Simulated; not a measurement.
## Collinear magnetic orders of CuF2

Wanted: the moments of CuF2 and the energy of each order that was tried.

Main program and level: unnamed code; LDA with U = 4.8 eV on Cu d; plane-wave spin-polarised DFT, collinear, default PAW files, self-consistent single point.

## (1) The starting structure

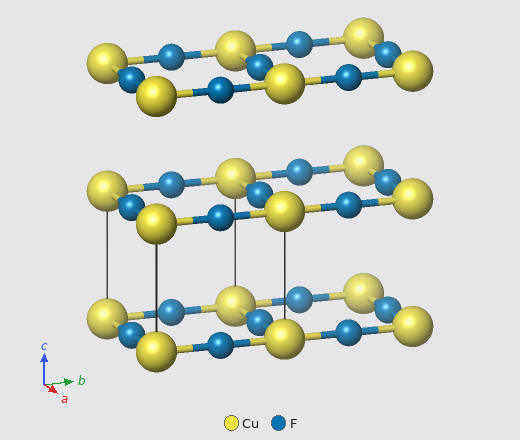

Start, viewed slightly off an axis; copper yellow, fluorine blue. 1×2×2 cells are drawn. Some periodic images of atoms are drawn too.

## (2) Start 1: ferro +

The first start has every moment pointing the same way.

File input.yaml:

```yaml
crystal:
  lattice:
    - [3.747011, 0.0, 0.0]
    - [0.0, 3.747011, 0.0]
    - [0.0, 0.0, 3.607305]
  atoms:
    - { symbol: Cu, position: [0.0, 0.0, 0.0], spin: 1.0 }
    - { symbol: F, position: [0.5, 0.0, 0.0] }
    - { symbol: F, position: [0.0, 0.5, 0.0] }
magnetization:
  spin_polarized: true
kpoints:
  mp_grid: { grid: [8, 8, 8] }
hamiltonian:
  xc: lda
  hubbard: { sites: [{ species: Cu, l: d, u_eff: 4.8 }] }
scf:
  occupations: { method: fermi_dirac, width: 0.05 }
checkpoint:
  write: ground.run
  compress: false
  write_wavefunctions: false
  write_every: 100000
```

The run is started by

```
dft run input.yaml --threads 2 --pin off --max-ram 5120MiB --backend cpu --events-out ev --progress --plain --runs-dir out
```

Numbers of over 12 decimals in the logs are rounded to 6 here.

Output:

```text
Cu: projections on atomic orbitals take those of the free atom [Ne] 3s2 3p6 3d10 4s1, of charge +0.00 (hamiltonian.pseudopotentials.projection_atoms); the dataset's partial waves leave at most 2.0e-6 of an orbital's norm unspanned inside its sphere
F: projections on atomic orbitals take those of the free atom [He] 2s2 2p5, of charge +0.00 (hamiltonian.pseudopotentials.projection_atoms); the dataset's partial waves leave at most 1.6e-8 of an orbital's norm unspanned inside its sphere
Engine: dft, aarch64-unknown-linux-gnu
Pseudopotentials: kind: paw
Pseudopotential: Cu, paw, valence charge 19, recommended cutoff 420 eV (normal), Cu.paw
Pseudopotential: F, paw, valence charge 7, recommended cutoff 420 eV (normal), F.paw
Functional definition: SPW92
  exchange = slater_x
  correlation = pw_c
Crystal: 3 atoms, lattice volume = 50.647 Å³
Basis set: ecut = 420 eV, 989 PW (Γ)
Bands: 21, of which v1, the nominal top of the filled ones, is band 17 counted from 1 (16 counted from 0)
Symmetry: 16 space group operations
Space group: P4/mmm (ITA 123), of the structure as read, at distance tolerance 3.7e-5 Å
Magnetic group: BNS 123.339 (UNI 999), of the structure as read, at distance tolerance 3.7e-5 Å
k-points: 75 of 512
Non-local potential: Cu, projectors of the file, l = 0: 3, l = 1: 2, l = 2: 3, l = 3: 1
Non-local potential: F, projectors of the file, l = 0: 2, l = 1: 2, l = 2: 1
PAW form: soft (Blöchl's): semilocal exchange-correlation on the pseudo side does not see the compensation charge
PAW frozen core: Cu, regenerated for the run's functional, and the local potential with it (the file was generated under x = pbe(κ = 0.804, μ = 0.219515), c = pbe(β = 0.066725))
PAW frozen core: F, regenerated for the run's functional, and the local potential with it (the file was generated under x = pbe(κ = 0.804, μ = 0.219515), c = pbe(β = 0.066725))
PAW one-centre angular grid: Cu, 590 points (default); XC on 64 Gauss nodes
PAW one-centre angular grid: F, 110 points (default); XC on 64 Gauss nodes
Initial density: superposition of atomic densities (chi_scale 0.1, normalization cell, long waves kept (reshape's long-wave potential 0.06 eV rms))
Starting moments: Σ|m| = 1 μB on 1 of 3 sites
Initial wavefunctions: pseudopotential atomic-orbital guess
Functional: x = slater, c = lda
SCF iter   1: F=—  HF=-8144.680081 eV  |F-HF|=—  |Δ(HF+E_count)|=         —  Δρ=1.74e-1 (↑7.75e-2 ↓1.74e-1)  dr2=2.14e1  dr2_m=2.12e0  M=0.056 μB ∫|m|=0.076 μB  β_m=0.30  ethr=3.10e-3  ⟨swp⟩=5.8  Hψ=14360  notcnv=0
preconditioner: auto → none  [metal: Δε(μ)=0.004 eV  Ē_g=15.970 eV  σ=0.050 eV  W_gap=0.02  n_scr=18 (ndim 8)  ℏωp=26.1 eV  f_vac=0.347  D(μ)=1.66/eV (n_scr^D=18)  sad-step TF]
SCF iter   2: F=—  HF=-8140.186991 eV  |F-HF|=—  |Δ(HF+E_count)|=    4.49e0  Δρ=5.80e-2 (↑4.24e-2 ↓5.80e-2)  dr2=1.26e0  dr2_m=6.76e-1  M=0.210 μB ∫|m|=0.220 μB  β_m=0.30  ethr=3.10e-3  ⟨swp⟩=3.1  Hψ=8108  notcnv=0
preconditioner: auto → Resta (q_TF=auto, 2.540 Å⁻¹)  ε∞=3.9  [insulator: Δε(μ)=0.189 eV  Ē_g=15.313 eV  σ=0.050 eV  W_gap=0.68  n_scr=18 (ndim 8)  ℏωp=26.1 eV  f_vac=0.347  D(μ)=0.70/eV (n_scr^D=0)  ε∞_Penn≈3.9]
spin=Collinear: Resta preconditioning applied to the charge; magnetization (m = ρ↑ − ρ↓) channel mixes plain (no charge-response kernel on spin).
SCF iter   3: F=—  HF=-8139.932393 eV  |F-HF|=—  |Δ(HF+E_count)|=   2.55e-1  Δρ=3.34e-2 (↑3.04e-2 ↓3.34e-2)  dr2=3.16e-1  dr2_m=2.91e-1  M=0.227 μB ∫|m|=0.234 μB  β_m=0.30  ethr=3.10e-3  ⟨swp⟩=2.0  Hψ=6042  notcnv=0  defer=23
SCF iter   4: F=—  HF=-8140.059864 eV  |F-HF|=—  |Δ(HF+E_count)|=   1.27e-1  Δρ=2.04e-2 (↑2.04e-2 ↓1.16e-2)  dr2=6.91e-2  dr2_m=8.72e-2  M=0.291 μB ∫|m|=0.297 μB  β_m=0.30  ethr=9.56e-4  ⟨swp⟩=2.6  Hψ=7239  notcnv=0  defer=25
SCF iter   5: F=—  HF=-8140.196615 eV  |F-HF|=—  |Δ(HF+E_count)|=   1.37e-1  Δρ=1.47e-2 (↑1.47e-2 ↓6.05e-3)  dr2=7.04e-2  dr2_m=2.63e-2  M=0.332 μB ∫|m|=0.337 μB  β_m=0.30  ethr=2.09e-4  ⟨swp⟩=2.0  Hψ=5849  notcnv=0  defer=20
SCF iter   6: F=—  HF=-8140.252802 eV  |F-HF|=—  |Δ(HF+E_count)|=   5.62e-2  Δρ=1.15e-2 (↑3.82e-3 ↓1.15e-2)  dr2=4.75e-2  dr2_m=1.40e-2  M=0.335 μB ∫|m|=0.340 μB  β_m=0.30  ethr=2.09e-4  ⟨swp⟩=2.6  Hψ=5608  notcnv=0  defer=20
SCF iter   7: F=—  HF=-8140.264607 eV  |F-HF|=—  |Δ(HF+E_count)|=   1.18e-2  Δρ=4.31e-3 (↑4.31e-3 ↓3.04e-3)  dr2=8.84e-3  dr2_m=3.74e-3  M=0.349 μB ∫|m|=0.356 μB  β_m=1.00  ethr=1.44e-4  ⟨swp⟩=2.3  Hψ=5646  notcnv=0  defer=20
SCF iter   8: F=—  HF=-8140.277506 eV  |F-HF|=—  |Δ(HF+E_count)|=   1.29e-2  Δρ=2.86e-3 (↑2.86e-3 ↓2.09e-3)  dr2=5.51e-3  dr2_m=1.83e-4  M=0.359 μB ∫|m|=0.366 μB  β_m=1.00  ethr=2.68e-5  ⟨swp⟩=2.0  Hψ=5591  notcnv=0  defer=20
SCF iter   9: F=—  HF=-8140.285752 eV  |F-HF|=—  |Δ(HF+E_count)|=   8.25e-3  Δρ=2.57e-3 (↑2.57e-3 ↓1.83e-3)  dr2=2.60e-4  dr2_m=2.19e-3  M=0.392 μB ∫|m|=0.399 μB  β_m=1.00  ethr=1.67e-5  ⟨swp⟩=1.0  Hψ=3186  notcnv=0  defer=20
SCF iter  10: F=—  HF=-8140.293424 eV  |F-HF|=—  |Δ(HF+E_count)|=   7.67e-3  Δρ=3.85e-3 (↑3.35e-3 ↓3.85e-3)  dr2=5.27e-4  dr2_m=5.84e-3  M=0.450 μB ∫|m|=0.458 μB  β_m=1.00  ethr=7.87e-7  ⟨swp⟩=2.0  Hψ=5662  notcnv=0  defer=20
[...]
spin-set hold released at iteration 15 (site moments' squared step at or under half its running peak, from the soft ceiling on): the magnetisation degrees of freedom join the quasi-Newton model from the next iteration; the mixer history was flushed
[...]
SCF iter  20: F=—  HF=-8140.430259 eV  |F-HF|=—  |Δ(HF+E_count)|=   5.96e-3  Δρ=1.13e-3 (↑6.64e-4 ↓1.13e-3)  dr2=6.21e-4  dr2_m=8.09e-5  M=0.971 μB ∫|m|=1.006 μB  β_m=0.69  ethr=7.87e-7  ⟨swp⟩=2.8  Hψ=7531  notcnv=0  defer=25
SCF iter  21: F=—  HF=-8140.429252 eV  |F-HF|=—  |Δ(HF+E_count)|=   1.01e-3  Δρ=1.51e-3 (↑1.23e-3 ↓1.51e-3)  dr2=2.32e-4  dr2_m=7.91e-4  M=0.976 μB ∫|m|=1.013 μB  β_m=0.75  ethr=7.87e-7  ⟨swp⟩=2.0  Hψ=6089  notcnv=0  defer=25
SCF iter  22: F=—  HF=-8140.429869 eV  |F-HF|=—  |Δ(HF+E_count)|=   6.17e-4  Δρ=2.89e-4 (↑2.89e-4 ↓2.86e-4)  dr2=5.43e-5  dr2_m=2.79e-5  M=0.969 μB ∫|m|=1.003 μB  β_m=0.80  ethr=7.03e-7  ⟨swp⟩=2.0  Hψ=5308  notcnv=0  defer=25
SCF iter  23: F=—  HF=-8140.429874 eV  |F-HF|=—  |Δ(HF+E_count)|=   4.89e-6  Δρ=7.63e-5 (↑4.39e-5 ↓7.63e-5)  dr2=5.63e-6  dr2_m=2.52e-7  M=0.969 μB ∫|m|=1.004 μB  β_m=0.90  ethr=1.65e-7  ⟨swp⟩=2.1  Hψ=4841  notcnv=0  defer=25
SCF iter  24: F=—  HF=-8140.429875 eV  |F-HF|=—  |Δ(HF+E_count)|=   1.08e-6  Δρ=1.11e-5 (↑1.11e-5 ↓8.95e-6)  dr2=2.60e-7  dr2_m=2.20e-8  M=0.969 μB ∫|m|=1.004 μB  β_m=0.95  ethr=1.71e-8  ⟨swp⟩=2.5  Hψ=4756  notcnv=0  defer=25
iter 25 did not close the SCF: its close was put off for a magnetic moment that had not settled (scf_convergence_deferred on its scf_iter line)
SCF iter  25: F=-8140.429875 eV  HF=-8140.429875 eV  |F-HF|=4.20e-8  |Δ(HF+E_count)|=   1.72e-7  Δρ=8.68e-6 (↑8.68e-6 ↓8.31e-6)  dr2=1.81e-8  dr2_m=3.15e-8  M=0.969 μB ∫|m|=1.004 μB  β_m=0.98  ethr=3.03e-10  ⟨swp⟩=1.2  Hψ=8395  notcnv=0
iter 26 did not close the SCF: its close was put off for a magnetic moment that had not settled (scf_convergence_deferred on its scf_iter line)
SCF iter  26: F=-8140.429875 eV  HF=-8140.429875 eV  |F-HF|=7.16e-9  |Δ(HF+E_count)|=   3.99e-8  Δρ=6.86e-6 (↑5.44e-6 ↓6.86e-6)  dr2=4.17e-9  dr2_m=1.64e-8  M=0.969 μB ∫|m|=1.004 μB  β_m=0.93  ethr=5.47e-11  ⟨swp⟩=1.0  Hψ=9056  notcnv=0
SCF iter  27: F=-8140.429875 eV  HF=-8140.429875 eV  |F-HF|=1.20e-9  |Δ(HF+E_count)|=   9.60e-9  Δρ=2.84e-6 (↑2.19e-6 ↓2.84e-6)  dr2=8.71e-10  dr2_m=2.73e-9  M=0.969 μB ∫|m|=1.004 μB  ethr=1.26e-11  ⟨swp⟩=1.0  Hψ=8354  notcnv=0
SCF 1 converged in 27 iterations: F = -8140.429875 eV  dr2 = 8.71e-10
  greatest PAW one-centre occupation: 1.000 electrons in one spin orbital (limit 2), on the Cu atom at site 0 (counted from 0), in its partial waves of l = 0
SCF converged after 27 iterations
Magnetization: 0.9691 μB (16.9845 up, 16.0155 down)
Absolute magnetization: 0.9899 μB (∫|ρ↑−ρ↓|, with the PAW one-centre terms)
Spin contamination: 0.0020 ħ² per cell (⟨S²⟩ above its minimum at these occupations)
Per-site moments (μB) at R_I (Å): [(0.743075, 0.77282101875), (0.096235, 0.77282101875), (0.096235, 0.77282101875)]
Free energy (F): -8140.429875 eV
Harris-Foulkes:  -8140.429875 eV  (|F-HF|=1.20e-9)
Internal energy: -8140.428167 eV  (E = F + TS)
E sigma→0 (E₀):  -8140.429021 eV
Entropy (-TS):   -0.001708 eV (-0.569 meV/atom)
Fermi energy:    1.033051 eV
--- Per-component energies (eV) ---
  E_band       = -766.699746
  E_kinetic    = 702.180174
  E_local      = -7684.623387  (includes V_loc(G=0)·N_el)
  E_nonlocal   = 543.290310
  E_hartree    = 3290.365945
  E_xc         = -240.876947
  E_vxc        = -311.975773  (∫ρ·V_xc dr)
  E_hubbard    = 0.655357  (on-site DFT+U / exact-exchange correction)
  E_vhub       = -20.763746  (the Hubbard potential's part of the band-sum identity)
  E_paw        = -1963.038615  (= ΣΔE_a)
  E_vpaw       = -575.545015  (= ΣTr[D̂ρ^β])
  E_aug_tail   = 0.004198  (compensation charges beyond the density's cutoff)
  E_ewald      = -2789.061366
  E_core_change = 0.676164  (= ΣΔE_core)
  E_smearing   = -0.001708  (= −TS)
  E_closure    = 0.000000  (closes the sum)
  Σ components = -8140.429875   (vs F -8140.429875, Δ=0.00e0)
Occupation matrices written to <dir>
```

It took 10 s on 2 threads of Arm Neoverse V2, shared host; peak memory 0.4 GiB.

The column dr2 measures how far the density is from self-consistency, as an energy; F and HF (Harris–Foulkes) agree once it is small.

Site moment by atom:

| atom | site moment (μB) |
| --- | --- |
| Cu1 | 0.743 |
| F2 | 0.096 |
| F3 | 0.096 |

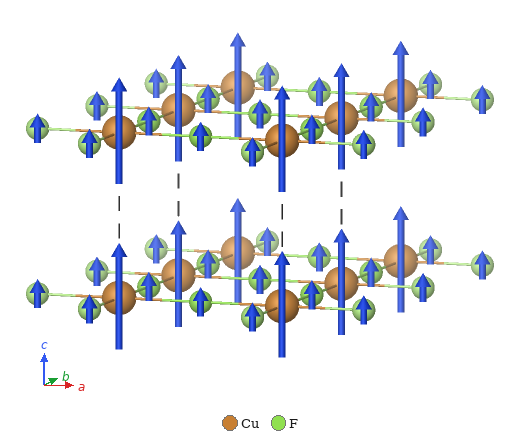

Site moment as arrows, the longest 0.743 μB. Up and down stand for the sign. Arrows give size and sign along the axis of quantisation, drawn up and down the page. Each arrow also spans its atom, so small moments look longer than they are. 1×2×1 cells are drawn. Some periodic images of atoms are drawn too.

The run ends ferromagnetic, with moments up to 0.743 μB.

## (3) Start 2: antiferro q=(1/2,1/2,1/2) +−

Wavevectors q are in fractions of the reciprocal vectors of the first cell as typed.

Opposed moments come next; the k mesh has the same density, so that energies compare.

The shells start from the occupation matrices of the lowest run so far, in the hope that the orders share one orbital state.

This order needs a doubled cell of 6 atoms.

File input.yaml:

```yaml
crystal:
  lattice:
    - [7.494022, 0.0, 0.0]
    - [3.747011, 3.747011, 0.0]
    - [3.747011, 0.0, 3.607305]
  atoms:
    - { symbol: Cu, position: [0.0, 0.0, 0.0], spin: 1.0 }
    - { symbol: Cu, position: [0.5, 0.0, 0.0], spin: -1.0 }
    - { symbol: F, position: [0.25, 0.0, 0.0] }
    - { symbol: F, position: [0.75, 0.0, 0.0] }
    - { symbol: F, position: [0.75, 0.5, 0.0] }
    - { symbol: F, position: [0.25, 0.5, 0.0] }
magnetization:
  spin_polarized: true
kpoints:
  mp_grid: { grid: [4, 8, 8] }
hamiltonian:
  xc: lda
  hubbard:
    occupation_matrices:
      a0_more:
        matrix:
          - [0.9825, 0.0, 0.0, 0.0, 0.0]
          - [0.0, 0.996, 0.0, 0.0, 0.0]
          - [0.0, 0.0, 0.996, 0.0, 0.0]
          - [0.0, 0.0, 0.0, 0.9864, 0.0]
          - [0.0, 0.0, 0.0, 0.0, 0.9947]
      a0_less:
        matrix:
          - [0.9801, 0.0, 0.0, 0.0, 0.0]
          - [0.0, 0.9968, 0.0, 0.0, 0.0]
          - [0.0, 0.0, 0.9968, 0.0, 0.0]
          - [0.0, 0.0, 0.0, 0.2732, 0.0]
          - [0.0, 0.0, 0.0, 0.0, 0.9953]
    sites:
      - { site: 0, l: d, u_eff: 4.8, starting_ns: [{ spin: up, occupation_matrix: a0_more }, { spin: down, occupation_matrix: a0_less }] }
      - { site: 1, l: d, u_eff: 4.8, starting_ns: [{ spin: up, occupation_matrix: a0_less }, { spin: down, occupation_matrix: a0_more }] }
scf:
  occupations: { method: fermi_dirac, width: 0.05 }
  lower_state_search: "off"
checkpoint:
  write: ground.run
  compress: false
  write_wavefunctions: false
  write_every: 100000
```

Output:

```text
[...]
Crystal: 6 atoms, lattice volume = 101.294 Å³
Basis set: ecut = 420 eV, 1973 PW (Γ)
Bands: 41, of which v1, the nominal top of the filled ones, is band 33 counted from 1 (32 counted from 0)
Symmetry: 16 space group operations
[...]
k-points: 39 of 256
[...]
Starting moments: Σ|m| = 2 μB on 2 of 6 sites
Starting magnetic order: antiferromagnet; a translation exchanges its spin sublattices: spin-degenerate at every k-point
[...]
SCF iter   1: F=—  HF=-16287.371939 eV  |F-HF|=—  |Δ(HF+E_count)|=         —  Δρ=1.27e-1 (↑1.27e-1 ↓1.27e-1)  dr2=3.82e1  dr2_m=3.59e0  M=0.000 μB ∫|m|=0.264 μB  β_m=0.30  ethr=3.10e-3  ⟨swp⟩=5.9  Hψ=6296  notcnv=0  defer=2
[...]
SCF iter   7: F=—  HF=-16281.165429 eV  |F-HF|=—  |Δ(HF+E_count)|=   8.66e-3  Δρ=1.05e-3 (↑1.05e-3 ↓1.05e-3)  dr2=3.53e-3  dr2_m=2.24e-5  M=0.000 μB ∫|m|=1.637 μB  β_m=0.30  ethr=3.26e-5  ⟨swp⟩=2.0  Hψ=1546  notcnv=0  defer=92
[...]
spin-set hold released at iteration 7 (site moments contracting): the magnetisation degrees of freedom join the quasi-Newton model from the next iteration; the mixer history was flushed
SCF iter   8: F=—  HF=-16281.172827 eV  |F-HF|=—  |Δ(HF+E_count)|=   7.40e-3  Δρ=7.86e-4 (↑7.86e-4 ↓7.86e-4)  dr2=2.03e-3  dr2_m=1.37e-5  M=0.000 μB ∫|m|=1.640 μB  β_m=0.65  ethr=5.35e-6  ⟨swp⟩=1.9  Hψ=1541  notcnv=0  defer=92
[...]
SCF iter  16: F=-16281.180688 eV  HF=-16281.180688 eV  |F-HF|=1.99e-8  |Δ(HF+E_count)|=   7.42e-9  Δρ=2.57e-6 (↑2.57e-6 ↓2.57e-6)  dr2=1.64e-8  dr2_m=2.86e-10  M=0.000 μB ∫|m|=1.649 μB  ethr=7.09e-12  ⟨swp⟩=1.0  Hψ=4549  notcnv=0
SCF 1 converged in 16 iterations: F = -16281.180688 eV  dr2 = 1.64e-8
[...]
SCF converged after 16 iterations
an eigenvalue changed by more than its tolerance at an iteration that met the thresholds in force, so the SCF went on 2 times, its first undamped step at iteration 15: the last check found none over its tolerance
Magnetization: 0.0000 μB (33.0000 up, 33.0000 down)
Absolute magnetization: 1.6180 μB (∫|ρ↑−ρ↓|, with the PAW one-centre terms)
[...]
Per-site moments (μB) at R_I (Å): [(0.674401, 0.77282101875), (-0.674401, 0.77282101875), (-1.9108953263016673e-16, 0.77282101875), (2.8273228328659164e-16, 0.77282101875), (4.673962540685446e-18, 0.77282101875), (7.729717086426331e-19, 0.77282101875)]
Free energy (F): -16281.180688 eV
[...]
Internal energy: -16281.180688 eV  (E = F + TS)
E sigma→0 (E₀):  -16281.180688 eV
Fermi energy:    0.866803 eV
[...]
--- Specified on-site occupations, and those of the state reported ---
  electrons in the specified blocks: 18.3956 specified, 18.4662 found
  site 1 (l=d) ↑: largest change of an orbital's occupation 0.0467; electrons 4.2422 specified, 4.2893 found; spectral distance 0.0467
  site 0 (l=d) ↓: largest change of an orbital's occupation 0.0467; electrons 4.2422 specified, 4.2893 found; spectral distance 0.0467
[...]
Occupation matrices written to <dir>
```

Run time: 8.1 s. Hardware: 2 threads; peak memory 0.54 GiB; 14 s of CPU time.

Site moment by atom:

| atom | site moment (μB) |
| --- | --- |
| Cu1 | 0.674 |
| Cu2 | -0.674 |
| F3 | 0.000 |
| F4 | 0.000 |
| F5 | 0.000 |
| F6 | 0.000 |

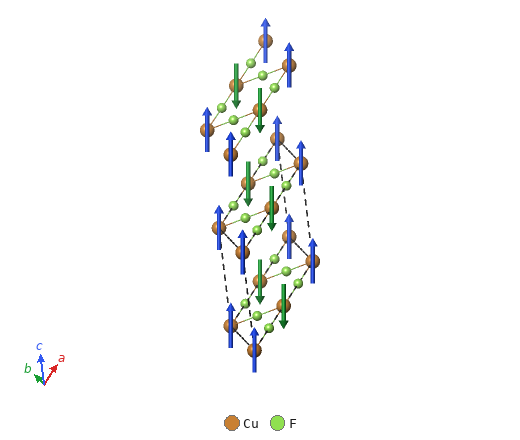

Site moment as arrows, the longest 0.674 μB. Up and down stand for the sign. Arrows give size and sign along the axis of quantisation, drawn up and down the page. The two directions have two colours. 1×1×2 cells are drawn. Some periodic images of atoms are drawn too.

The run ends antiferromagnetic, with moments up to 0.674 μB, 53.5 meV an atom below the first run in free energy.

## (4) Run 3 (antiferro q=(0,0,1/2) +−)

A self-consistent run from these starting moments shows which magnetic state they lead to.

To compare like with like, the orbital state of the lowest run so far is carried over.

The cell is doubled to 6 atoms to hold this order.

This run holds the same structure in another cell (a 7.494 → 3.747 Å, b 5.299 → 3.747 Å, c 5.201 → 7.215 Å, α 59.4 → 90.0°, β 43.9 → 90.0°, γ 45.0 → 90.0°).

File input.yaml:

```yaml
crystal:
  lattice:
    - [3.747011, 0.0, 0.0]
    - [0.0, 3.747011, 0.0]
    - [0.0, 0.0, 7.21461]
  atoms:
    - { symbol: Cu, position: [0.0, 0.0, 0.0], spin: 1.0 }
    - { symbol: Cu, position: [0.0, 0.0, 0.5], spin: -1.0 }
    - { symbol: F, position: [0.5, 0.0, 0.0] }
    - { symbol: F, position: [0.5, 0.0, 0.5] }
    - { symbol: F, position: [0.0, 0.5, 0.0] }
    - { symbol: F, position: [0.0, 0.5, 0.5] }
magnetization:
  spin_polarized: true
kpoints:
  mp_grid: { grid: [8, 8, 4] }
hamiltonian:
  xc: lda
  hubbard:
    occupation_matrices:
      a0_more:
        matrix:
          - [0.9818, 0.0, 0.0, 0.0, 0.0]
          - [0.0, 0.9962, 0.0, 0.0, 0.0]
          - [0.0, 0.0, 0.9962, 0.0, 0.0]
          - [0.0, 0.0, 0.0, 0.9747, 0.0]
          - [0.0, 0.0, 0.0, 0.0, 0.9949]
      a0_less:
        matrix:
          - [0.98, 0.0, 0.0, 0.0, 0.0]
          - [0.0, 0.9969, 0.0, 0.0, 0.0]
          - [0.0, 0.0, 0.9969, 0.0, 0.0]
          - [0.0, 0.0, 0.0, 0.3199, 0.0]
          - [0.0, 0.0, 0.0, 0.0, 0.9955]
    sites:
      - { site: 0, l: d, u_eff: 4.8, starting_ns: [{ spin: up, occupation_matrix: a0_more }, { spin: down, occupation_matrix: a0_less }] }
      - { site: 1, l: d, u_eff: 4.8, starting_ns: [{ spin: up, occupation_matrix: a0_less }, { spin: down, occupation_matrix: a0_more }] }
scf:
  occupations: { method: fermi_dirac, width: 0.05 }
  lower_state_search: "off"
checkpoint:
  write: ground.run
  compress: false
  write_wavefunctions: false
  write_every: 100000
```

Output:

```text
[...]
Crystal: 6 atoms, lattice volume = 101.294 Å³
Basis set: ecut = 420 eV, 1977 PW (Γ)
Bands: 41, of which v1, the nominal top of the filled ones, is band 33 counted from 1 (32 counted from 0)
Symmetry: 16 space group operations
[...]
k-points: 45 of 256
[...]
Starting moments: Σ|m| = 2 μB on 2 of 6 sites
[...]
Free energy (F): -16280.859954 eV
[...]
Internal energy: -16280.856542 eV  (E = F + TS)
E sigma→0 (E₀):  -16280.858248 eV
Entropy (-TS):   -0.003412 eV (-0.569 meV/atom)
Fermi energy:    1.033087 eV
[...]
--- Specified on-site occupations, and those of the state reported ---
  electrons in the specified blocks: 18.4660 specified, 18.3955 found
[...]
Occupation matrices written to <dir>
[key lines of the parts left out:]
SCF converged after 21 iterations
Magnetization: 0.0000 μB (33.0000 up, 33.0000 down)
```

Elapsed: 9.1 s, on 2 threads; peak memory 0.54 GiB.

Site moment by atom:

| atom | site moment (μB) |
| --- | --- |
| Cu1 | 0.743 |
| Cu2 | -0.743 |
| F3 | 0.096 |
| F4 | -0.096 |
| F5 | 0.096 |
| F6 | -0.096 |

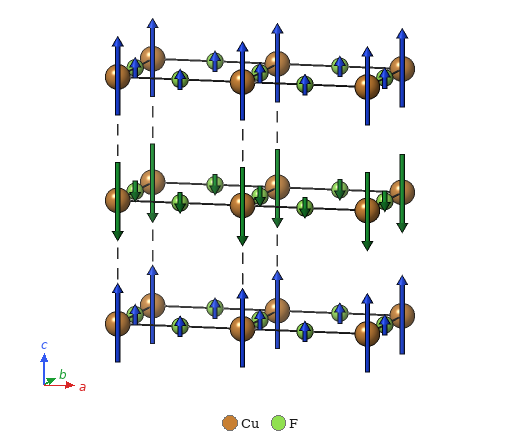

Site moment as arrows, the longest 0.743 μB. Up and down stand for the sign. Arrows give size and sign along the axis of quantisation, drawn up and down the page. Each arrow also spans its atom, so small moments look longer than they are. The two directions have two colours. 2×1×1 cells are drawn. Some periodic images of atoms are drawn too.

The run ends antiferromagnetic, with moments up to 0.743 μB.

(Part 1 of 2 ends here.)

[Logs and program files are shortened in this print: banners, set-up blocks, solver, clock and traceback lines can be left out without a mark of their own.]

[Logs are printed without paths, hosts, clocks, repeated set-up lines and the standing remarks that a program may print on its own settings, such as how far it seeks lower states.]

[Hosts, paths, dates, database ids (printed as entryN), source tags and the programs' standing remarks are cut or masked in the printed files.]

[Where a cell is said to come from a database of computed structures, the database is the Materials Project.]
